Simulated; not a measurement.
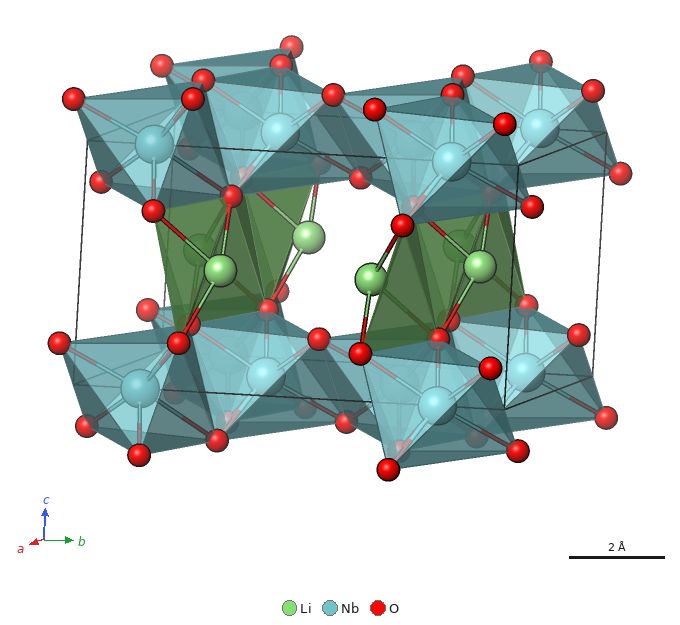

**Figure 1.** The input geometry (polyhedral view of the cell 2 times as large as that of the calculation, set on its symmetry axes, seen slightly off an axis; polyhedra are completed across the faces of the cell).

# Run report: LiNbO₃, single-point calculation

- system: LiNbO₃ (C2/m, 10 atoms in the cell)
- method: DFT PBE, scalar-relativistic, plane waves, PAW, PAW set soft_1, no spin polarisation

The structure derives from a Materials Project entry.

**Input file**
```yaml
crystal:
  lattice:
    - [2.5444835965, -4.8848265039, 0.097578051]
    - [2.5444835965, 4.8848265039, 0.097578051]
    - [-1.0176620964, 0.0, 5.0596985177]
  atoms:
    - { symbol: Li, position: [0.3248936752, 0.6751063248, 0.5] }
    - { symbol: Li, position: [0.6751063248, 0.3248936752, 0.5] }
    - { symbol: Nb, position: [0.1551200587, 0.8448799413, 0.0] }
    - { symbol: Nb, position: [0.8448799413, 0.1551200587, 0.0] }
    - { symbol: O, position: [0.8134834431, 0.8134834431, 0.8051385782] }
    - { symbol: O, position: [0.1865165569, 0.1865165569, 0.1948614218] }
    - { symbol: O, position: [0.0342794741, 0.4560516122, 0.7660263309] }
    - { symbol: O, position: [0.5439483878, 0.9657205259, 0.2339736691] }
    - { symbol: O, position: [0.9657205259, 0.5439483878, 0.2339736691] }
    - { symbol: O, position: [0.4560516122, 0.0342794741, 0.7660263309] }
basis:
  ecutwfc: 520.0
kpoints:
  mp_grid: { grid: [6, 6, 6] }
hamiltonian:
  xc: pbe
  pseudopotentials: { kind: paw, paw: { folder: soft_1 } }
scf:
  occupations: { method: gaussian, width: 0.05 }
output:
  forces: true
  stress: true
  eigenvalues: true
  write_density: true
  write_potential: true
  elf: true
  volumetric_format: npy
```

Hardware: 4 threads of Arm Neoverse N1, 98 GiB of memory available, shared host.

Run as:
```bash
dft run input.yaml --threads 4 --pin off --max-ram 8192MiB --backend cpu --events-out ev --progress --plain --runs-dir out
```

**Log**
```
Engine: dft, aarch64-unknown-linux-gnu
Pseudopotentials: kind: paw
Pseudopotential: Li, paw, valence charge 3, recommended cutoff 420 eV (normal), [file]
Pseudopotential: Nb, paw, valence charge 13, recommended cutoff 420 eV (normal), [file]
Pseudopotential: O, paw, valence charge 6, recommended cutoff 420 eV (normal), [file]
Functional definition: PBE
  parameter kappa = 0.804
  parameter beta = 0.06672455060314922
  exchange = pbe_x(kappa = kappa, mu = beta*pi^2/3)
  correlation = pbe_c(beta = beta)
Crystal: 10 atoms, lattice volume = 126.748 Å³
Basis set: ecut = 520 eV, 3429 PW (Γ), exchange–correlation on 90×90×80 points (8 copies of the dense FFT grid, shifted against one another)
Bands: 44, of which v1, the nominal top of the filled ones, is band 34 counted from 1 (33 counted from 0)
Symmetry: 4 space group operations
Space group: C2/m (ITA 12), of the structure as read, at distance tolerance 5.0e-5 Å
k-points: 68 of 216
Non-local potential: Li, projectors of the file, l = 0: 3, l = 1: 2, l = 2: 1
Non-local potential: Nb, projectors of the file, l = 0: 3, l = 1: 2, l = 2: 2, l = 3: 1
Non-local potential: O, projectors of the file, l = 0: 2, l = 1: 2, l = 2: 1
PAW form: soft (Blöchl's): semilocal exchange-correlation on the pseudo side does not see the compensation charge
PAW one-centre angular grid: Li, 110 points (default); XC on 96 Gauss nodes
PAW one-centre angular grid: Nb, 590 points (default); XC on 64 Gauss nodes
PAW one-centre angular grid: O, 110 points (default); XC on 64 Gauss nodes
Initial density: superposition of atomic densities (chi_scale 0.1, normalization cell, long waves kept (reshape's long-wave potential 0.05 eV rms))
Initial wavefunctions: pseudopotential atomic-orbital guess
Functional: x = pbe(κ = 0.804, μ = 0.2195149727645171), c = pbe(β = 0.06672455060314922)
SCF iter   1: F=—  HF=-12931.055208 eV  |F-HF|=—  |Δ(HF+E_count)|=         —  Δρ=8.44e-2  dr2=1.00e1  ethr=3.10e-3  ⟨swp⟩=6.3  Hψ=11887  notcnv=0
preconditioner: auto → Resta (q_TF=auto, 2.459 Å⁻¹)  ε∞=4.5  [insulator: Δε(μ)=4.657 eV  Ē_g=12.193 eV  σ=0.050 eV  W_gap=1.00  n_scr=24 (ndim 8)  ℏωp=22.9 eV  f_vac=0.032  D(μ)=0.00/eV (n_scr^D=0)  ε∞_Penn≈4.5]
SCF iter   2: F=—  HF=-12929.397696 eV  |F-HF|=—  |Δ(HF+E_count)|=    1.66e0  Δρ=4.49e-2  dr2=1.54e0  ethr=3.10e-3  ⟨swp⟩=3.0  Hψ=5963  notcnv=0  defer=272
SCF iter   3: F=—  HF=-12929.233631 eV  |F-HF|=—  |Δ(HF+E_count)|=   1.64e-1  Δρ=2.09e-2  dr2=5.31e-1  ethr=2.26e-3  ⟨swp⟩=2.0  Hψ=4330  notcnv=0  defer=272
SCF iter   4: F=—  HF=-12929.221816 eV  |F-HF|=—  |Δ(HF+E_count)|=   1.18e-2  Δρ=1.15e-2  dr2=1.84e-1  ethr=7.81e-4  ⟨swp⟩=2.6  Hψ=4402  notcnv=0  defer=272
SCF iter   5: F=—  HF=-12929.206607 eV  |F-HF|=—  |Δ(HF+E_count)|=   1.52e-2  Δρ=2.50e-3  dr2=1.65e-2  ethr=2.70e-4  ⟨swp⟩=2.0  Hψ=3991  notcnv=0  defer=272
SCF iter   6: F=—  HF=-12929.211993 eV  |F-HF|=—  |Δ(HF+E_count)|=   5.39e-3  Δρ=7.83e-4  dr2=1.75e-3  ethr=2.42e-5  ⟨swp⟩=2.1  Hψ=4961  notcnv=0  defer=271
SCF iter   7: F=—  HF=-12929.213559 eV  |F-HF|=—  |Δ(HF+E_count)|=   1.57e-3  Δρ=2.88e-4  dr2=1.51e-4  ethr=2.58e-6  ⟨swp⟩=2.0  Hψ=3935  notcnv=0  defer=271
SCF iter   8: F=—  HF=-12929.213759 eV  |F-HF|=—  |Δ(HF+E_count)|=   2.00e-4  Δρ=7.89e-5  dr2=1.17e-5  ethr=2.22e-7  ⟨swp⟩=2.0  Hψ=4004  notcnv=0  defer=271
SCF iter   9: F=—  HF=-12929.213689 eV  |F-HF|=—  |Δ(HF+E_count)|=   7.08e-5  Δρ=1.14e-5  dr2=1.98e-7  ethr=1.73e-8  ⟨swp⟩=2.0  Hψ=3915  notcnv=0  defer=271
SCF iter  10: F=-12929.213689 eV  HF=-12929.213689 eV  |F-HF|=1.33e-8  |Δ(HF+E_count)|=   5.00e-7  Δρ=2.81e-6  dr2=1.14e-8  ethr=1.47e-10  ⟨swp⟩=15.9  Hψ=22424  notcnv=0
SCF 1 converged in 10 iterations: F = -12929.213689 eV  dr2 = 1.14e-8
  greatest PAW one-centre occupation: 1.000 electrons in one spin orbital (limit 2), on the Li atom at site 1 (counted from 0), in its partial waves of l = 0
```

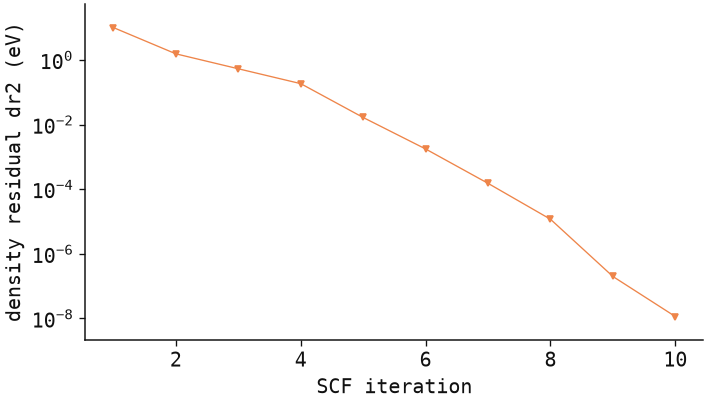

**Figure 2.** Convergence of the self-consistent field: density residual dr2 against the SCF iteration. The residual falls at every step.

```
SCF converged after 10 iterations
Free energy (F): -12929.213689 eV
Harris-Foulkes:  -12929.213689 eV  (|F-HF|=1.33e-8)
Internal energy: -12929.213689 eV  (E = F + TS)
E sigma→0 (E₀):  -12929.213689 eV
Fermi energy:    6.832347 eV
--- Per-component energies (eV) ---
  E_band       = -679.067559
  E_kinetic    = 1789.362423
  E_local      = -5562.294027  (includes V_loc(G=0)·N_el)
  E_nonlocal   = 452.782517
  E_hartree    = 2070.198637
  E_xc         = -781.023614
  E_vxc        = -974.749748  (∫ρ·V_xc dr)
  E_paw        = -7184.117447  (= ΣΔE_a)
  E_vpaw       = -524.566930  (= ΣTr[D̂ρ^β])
  E_aug_tail   = 0.001432  (compensation charges beyond the density's cutoff)
  E_ewald      = -3714.123611
  E_smearing   = -0.000000  (= −TS)
  E_closure    = -0.000000  (closes the sum)
  Σ components = -12929.213689   (vs F -12929.213689, Δ=0.00e0)
--- Forces (eV/Å), atoms counted from 1 ---
  atom   1  Li     0.00000000     0.00289599     0.00000000
  atom   2  Li    -0.00000000    -0.00289599    -0.00000000
  atom   3  Nb    -0.00000000    -0.00160996     0.00000000
  atom   4  Nb     0.00000000     0.00160996    -0.00000000
  atom   5  O     -0.00313447     0.00000000    -0.00245679
  atom   6  O      0.00313447    -0.00000000     0.00245679
  atom   7  O      0.00115313    -0.00069771    -0.00269262
  atom   8  O     -0.00115313    -0.00069771     0.00269262
  atom   9  O     -0.00115313     0.00069771     0.00269262
  atom  10  O      0.00115313     0.00069771    -0.00269262
  max |Σ_I F_I| component: 0.00e0 eV/Å
--- Stress (GPa, compression-positive) ---
        0.013744      -0.000000      -0.011092
       -0.000000       0.021563       0.000000
       -0.011085       0.000000       0.019355
  P = ⅓ Tr σ = 0.0182 GPa (0.182 kbar)
--- Band table (eV; the first three rows and the last of 68) ---
  k-point 0: bands = ["-49.3248", "-49.2471", "-37.7508", "-37.7376", "-25.8280", "-25.6659", "-25.5382", "-25.3149", "-25.3108", "-25.1907", "-11.9173", "-11.0931", "-10.9722", "-10.6413", "-10.6298", "-10.4404", "0.7331", "1.0660", "1.2957", "1.4667", "1.5056", "1.5734", "2.1709", "2.3468", "3.0320", "3.0450", "3.5330", "3.9679", "4.0218", "4.4324", "4.7132", "4.7392", "4.8425", "4.9104", "9.0238", "9.1745", "9.3385", "9.5145", "9.9140", "9.9896", "11.1988", "12.7392", "13.2380", "13.4750"]
  k-point 1: bands = ["-49.3248", "-49.2471", "-37.7509", "-37.7376", "-25.8280", "-25.6658", "-25.5385", "-25.3149", "-25.3110", "-25.1907", "-11.8893", "-11.1018", "-11.0143", "-10.6370", "-10.5852", "-10.4733", "0.8780", "1.0457", "1.3006", "1.5319", "1.5321", "1.6469", "2.1659", "2.3395", "2.8700", "3.0393", "3.4433", "3.9110", "4.1398", "4.2850", "4.7111", "4.7174", "4.7686", "4.9288", "9.0017", "9.1969", "9.3346", "9.5555", "9.9124", "10.0346", "11.4214", "12.7062", "13.1575", "13.5159"]
  k-point 2: bands = ["-49.3248", "-49.2471", "-37.7509", "-37.7376", "-25.8280", "-25.6656", "-25.5392", "-25.3149", "-25.3113", "-25.1907", "-11.8283", "-11.1220", "-11.0793", "-10.6258", "-10.5440", "-10.5151", "1.0591", "1.2342", "1.3232", "1.5566", "1.5875", "1.8417", "2.1768", "2.2936", "2.6277", "3.0410", "3.2408", "3.6716", "3.9471", "4.3523", "4.5957", "4.6623", "4.8232", "4.9611", "8.9641", "9.2310", "9.3310", "9.6236", "9.9166", "10.1161", "11.9727", "12.6419", "13.0355", "13.5500"]
  k-point 67: bands = ["-49.2906", "-49.2816", "-37.7502", "-37.7384", "-25.7183", "-25.6486", "-25.4732", "-25.3979", "-25.3842", "-25.2385", "-11.4243", "-11.3310", "-11.1114", "-10.8109", "-10.7312", "-10.2898", "0.7398", "0.9307", "1.1841", "1.4023", "1.5790", "1.7056", "2.0007", "2.9370", "3.4774", "3.5651", "3.5745", "3.7518", "3.9486", "4.0917", "4.2643", "4.6022", "4.6623", "4.7786", "8.8134", "9.1044", "9.1519", "9.5320", "9.8987", "10.4594", "11.6776", "12.2441", "12.8667", "14.0338"]
```

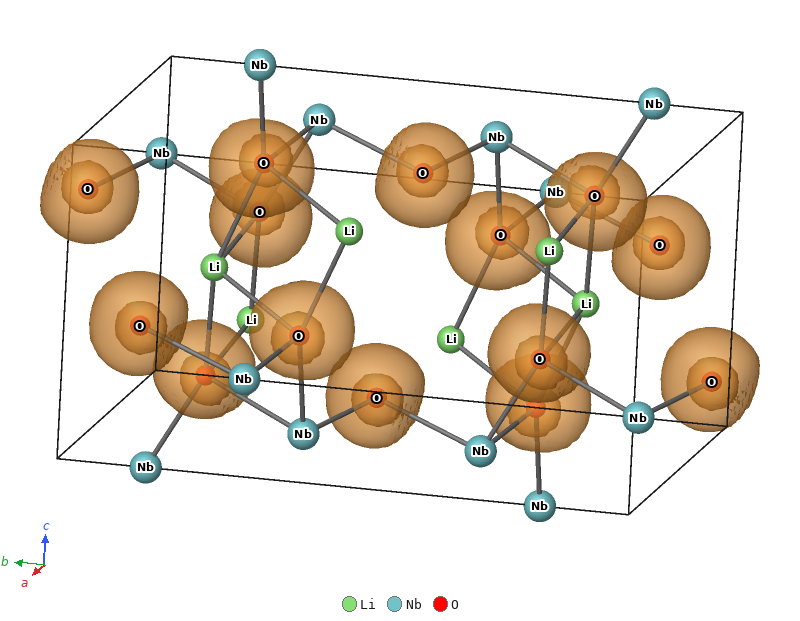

**Figure 3.** Isosurface of the ELF at 0.75 (orange), seen at an oblique angle. Only the valence region is drawn (cores and ρ < 0.01 e/Å³ removed). Sticks mark near contacts. The outline is the cell set on symmetry axes. Profiles from the grid: Nb–O (1.95 Å): the ELF peaks at about 0.80 in the valence shell of O, 0.6 Å from its nucleus, and drops to about 0.30 between the two atoms. Li–O (2.03 Å): the ELF is about 0.55 at the midpoint. The fields are those of the smooth PAW valence density.

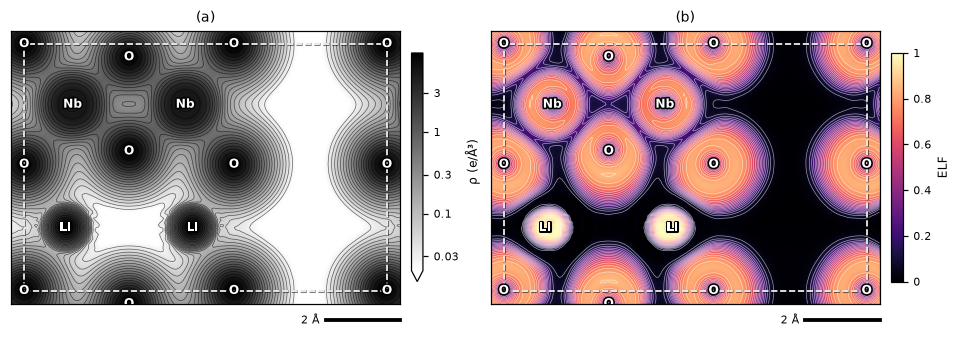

**Figure 4.** (a) valence electron density; (b) electron localisation function on the (101̄) plane of the conventional cell. The section cuts through Li, Nb and O sites. Nb–O (1.98 Å): ρ at the midpoint is about 0.94 e/Å³; the ELF peaks at about 0.80 in the valence shell of O, 0.6 Å from its nucleus, and drops to about 0.25 between the two atoms. Li–O (2.03 Å): ρ is about 0.3 e/Å³ halfway; the ELF is about 0.55 at the midpoint. Nb–O (2.09 Å): ρ at the midpoint is about 0.71 e/Å³; the ELF peaks at about 0.80 in the valence shell of O, 0.6 Å from its nucleus, and drops to about 0.20 between the two atoms. Away from the nuclei the density in this plane falls to 0.008 e/Å³ at its lowest. The strong features right at Li and Nb lie inside the PAW spheres (semicore, d or f shells) and say nothing about bonding.

**Key numbers**

- outcome: converged
- space group (tolerance 0.01 Å): C2/m (12)
- electrons treated: 68
- free energy: −12929.2137 eV
- Fermi energy: 6.832 eV
- gap on the k-point mesh: 3.69 eV
- pressure: 0.02 GPa
- largest force (length of the vector): 0.004 eV/Å
- wall time: 21 s (CPU time 81 s)
- peak memory: 0.75 GiB
